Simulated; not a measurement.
# Be (P6_3/mmc): phonon-mediated transition temperature, part 2 of 2

Each step names its level of theory.

So far, log mean phonon energy ħω_log (meV): step 2 (resistivity: PseudoDojo files, PBE PseudoDojo norm-conserving) 58.8; step 3 (resistivity: finite displacements, PBE) 58.8.

## (4) Electron–phonon run: r2SCAN at its own relaxed cell

The functional sets the lattice constant, the bands and the force constants.

This step: DFT r2SCAN, scalar-relativistic, plane waves, PAW; PAW set soft_1.

Input file input.yaml:

```yaml
crystal:
  lattice:
    - [2.2571983724, 0.0, 0.0]
    - [-1.1285991862, 1.9547911318, 0.0]
    - [0.0, 0.0, 3.5777233053]
  atoms:
    - { symbol: Be, position: [0.3333333333, 0.6666666667, 0.25] }
    - { symbol: Be, position: [0.6666666667, 0.3333333333, 0.75] }
kpoints:
  mp_grid: { grid: [18, 18, 9] }
hamiltonian:
  xc: r2scan
  pseudopotentials: { kind: paw, paw: { folder: soft_1 } }
scf:
  occupations: { method: methfessel_paxton, width: 0.2 }
output:
  eigenvalues: true
phonons:
  method: dfpt
  qmesh: [6, 6, 3]
  temperatures: { t_max: 1000, t_step: 50 }
  qpath:
    path:
      - [[0.0, 0.0, 0.0], [0.5, 0.0, 0.0], [0.33333333, 0.33333333, 0.0], [0.0, 0.0, 0.0], [0.0, 0.0, 0.5], [0.5, 0.0, 0.5], [0.33333333, 0.33333333, 0.5], [0.0, 0.0, 0.5]]
      - [[0.5, 0.0, 0.5], [0.5, 0.0, 0.0]]
    npoints: 6
  electrical_resistivity:
    mesh: [24, 24, 12]
    temperatures: [20.0, 50.0, 80.0, 100.0, 150.0, 200.0, 273.0, 300.0, 400.0, 500.0, 600.0, 800.0]
  superconductivity: { mesh: [24, 24, 12], eliashberg_equations: false }
```

Command:

```console
dft run input.yaml --threads 16 --pin off --max-ram 92160MiB --backend cuda --events-out ev --progress --plain --runs-dir out --max-vram 78GiB
```

Numbers of over 12 decimals in the logs are rounded to 6 here.

Output:

```text
[...]
Crystal: 2 atoms, lattice volume = 15.786 Å³
Basis set: ecut = 500 eV, 391 PW (Γ), exchange–correlation on 90×90×150 points (125 copies of the dense FFT grid, shifted against one another)
Bands: 6, of which v1, the nominal top of the filled ones, is band 2 counted from 1 (1 counted from 0)
Symmetry: 24 space group operations
k-points: 775 of 2916 (irreducible under 2 space group operations, time reversal used)
[...]
SCF iter   2: F=—  HF=-186.662107 eV  |F-HF|=—  |Δ(HF+E_count)|=   4.94e-2  S|Δr|=    0.00e0  Δρ=6.64e-3  dr2=4.70e-3  dr2_τ=3.79e-4  ethr=5.45e-4  ⟨swp⟩=2.7  Hψ=8917  notcnv=0
[...]
SCF iter   8: F=-186.672366 eV  HF=-186.672366 eV  |F-HF|=0.00e0  |Δ(HF+E_count)|=  6.17e-12  S|Δr|=    0.00e0  Δρ=1.62e-8  dr2=2.34e-14  dr2_τ=1.00e-15  ethr=1.00e-12  ⟨swp⟩=4.2  Hψ=12111  notcnv=0
SCF 1 converged in 8 iterations: F = -186.672366 eV  dr2 = 2.34e-14
[...]
DFPT response loops at Γ: preconditioner auto → Kerker (q_TF=auto, 2.170 Å⁻¹) (partly filled bands, converged f_vac=0.000); β = 1.00, the filter's whole step (`scf.mixing.beta` (0.50) is not read by the response loops under this deck's `scf.mixing.preconditioner`; to damp them name `kerker` or `kerker_dos`, under which they read `scf.mixing.beta`, and type it under 1.00, their step now; both keys bind the ground state too); Broyden in place of MSR1
[...]
NSCF: frozen V_eff on 1638 k-points
[...]
SCF 2 converged in 8 iterations: F = -186.672366 eV  dr2 = 1.98e-14
[...]
SCF converged after 8 iterations
[...]
vibrations of 108 cells: unjudged by the run; compare a larger repeat
[...]
--- Superconductivity: potentials and phonons of a 6×6×3 supercell ---
[...]
mesh         λ    ħω_log (meV)  μ* declared at (meV)
       24×24×12    0.1889          60.136               64.560
        12×12×6    0.1509          61.453               65.619
          6×6×3    0.2489          61.137               64.822
  λ by the species' shares of the modes' patterns: Be 0.1889
[...]
0.08      0.002         0.002             -             -             -             -              -
      0.10      0.000         0.000             -             -             -             -              -
      0.12      0.000         0.000             -             -             -             -              -
      0.13      0.000         0.000             -             -             -             -              -
      0.14      0.000         0.000             -             -             -             -              -
      0.16      0.000         0.000             -             -             -             -              -
      0.20          -             -             -             -             -             -              -
[...]
vibrations of 108 cells: unjudged by the run; compare a larger repeat
[...]
```

Elapsed: 9.4 min, on 1 × NVIDIA GB200 with 16 threads of Arm Neoverse V2, shared host; peak memory 3.6 GiB.

Numbers from this step:

```yaml
volume_per_atom: 7.893 Å³/atom
zero_point_energy: 0.1923 eV/cell
highest_frequency_on_the_path_or_at_a_solved_wavevector: 708.0 cm⁻¹
debye_temperature_second_moment: 984 K
resistivity_at_300_k: 4.137 μΩ cm, mean of the axes
coupling_constant_lambda: 0.1889
density_of_states_at_the_fermi_level: 0.0638 states/eV a spin and cell
log_mean_phonon_energy_omega_log: 60.14 meV
transport_coupling_constant_lambda_tr: 0.1985, 0.1985, 0.1691 (xx, yy, zz)
drude_plasma_energy: 6.616, 6.616, 4.131 eV (xx, yy, zz)
resistivity_times_mean_free_path: 14.8, 14.8, 35.44 × 10⁻¹⁶ Ω m² (xx, yy, zz)
second_moment_phonon_energy_omega: 64.56 meV
coupling_lambda_by_branch: 0.0427, 0.0228, 0.0399, 0.0226, 0.0299, 0.0311 (branches by rank of frequency)
```

An empty cell: under 1 mK by a formula, or no transition down to the floor of the Eliashberg search. Transition temperatures:

```csv
μ*,McMillan Tc (K),Allen–Dynes Tc (K)
0.08,0.00235,0.00236
0.1,-,-
0.12,-,-
0.13,-,-
0.14,-,-
0.16,-,-
0.2,-,-
```

The Eliashberg function α²F has structure finer than the step of the table below, so its rows give means over 5 meV, whole bins alone (the curve runs from 0.343 to 87.5 meV). Peaks (meV: height): α²F 54.5: 0.287, 66.2: 0.179, 74.4: 0.244, 76.5: 0.176, 79.2: 0.272, 81.3: 0.274; α²F tr 54.5: 0.339, 66.2: 0.181, 74.4: 0.252, 79.2: 0.309.

Eliashberg function α²F against phonon energy; means over each step:

| phonon energy (meV) | α²F | α²F tr |
| --- | --- | --- |
| 5 | 4.3e-5 | 1.3e-5 |
| 10 | 7.3e-4 | 4.3e-4 |
| 15 | 0.00211 | 0.00152 |
| 20 | 0.00366 | 0.00316 |
| 25 | 0.00613 | 0.00593 |
| 30 | 0.00956 | 0.00953 |
| 35 | 0.0130 | 0.0126 |
| 40 | 0.0170 | 0.0153 |
| 45 | 0.0244 | 0.0212 |
| 50 | 0.0498 | 0.0514 |
| 55 | 0.188 | 0.209 |
| 60 | 0.134 | 0.122 |
| 65 | 0.151 | 0.141 |
| 70 | 0.112 | 0.114 |
| 75 | 0.168 | 0.173 |
| 80 | 0.227 | 0.227 |

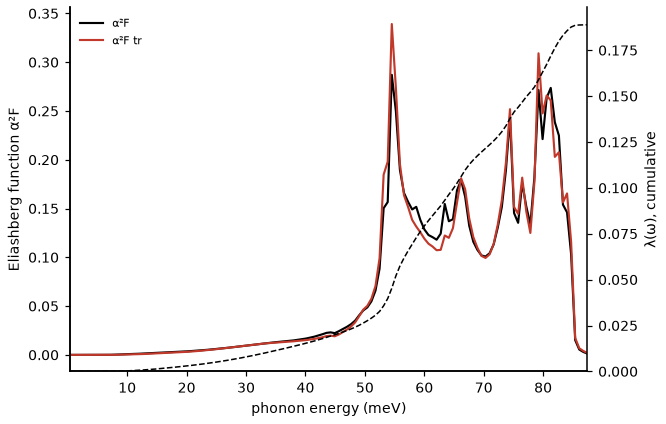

Eliashberg function α²F against phonon energy. The dashed line is the running λ.

## (5) Summary of results

| Quantity | Value |
| --- | --- |
| meshes | q 6×6×3, k 18×18×9, scattering 24×24×12 |
| coupling constant λ | 0.189 |
| log mean phonon energy ħω_log | 60.1 meV |

**Reading.** In the last run (r2SCAN, q 6×6×3, k 18×18×9, scattering 24×24×12), with λ = 0.19 and ħω_log = 60.1 meV, Tc at μ* = 0.13 is under 1 mK by the formulas. Measured: transition temperature: 0.026 K (bulk, normal pressure; review of measurements; quoted in “Assembling the puzzle of superconducting elements: A Review”, 2005, arxiv:cond-mat/0410302). At μ* = 0.13 the calculation finds no transition over 1 mK. In that run Allen and Dynes's formula gives no transition above 0.05 K at μ* = 0.10 or more. By the run's own test λ is not converged in the fine mesh: it moves by 20 % between the two finest. The run's transport test calls it not converged in the mesh; ρ(300 K) moves by 83 % in the component that moves most. Over the runs, λ takes the values 0.187, 0.189 and 0.189, in the order shown. μ* is a typed number, phonons are harmonic, and spin fluctuations are left out; with λ this near or under μ*(1 + 0.62 λ), the formulas give Tc only to its order of magnitude, or none.

[Logs are printed without paths, hosts, clocks, repeated set-up lines and the standing remarks that a program may print on its own settings, such as how far it seeks lower states.]

[Hosts, paths, dates, database ids (printed as entryN), source tags and the programs' standing remarks are cut or masked in the printed files.]
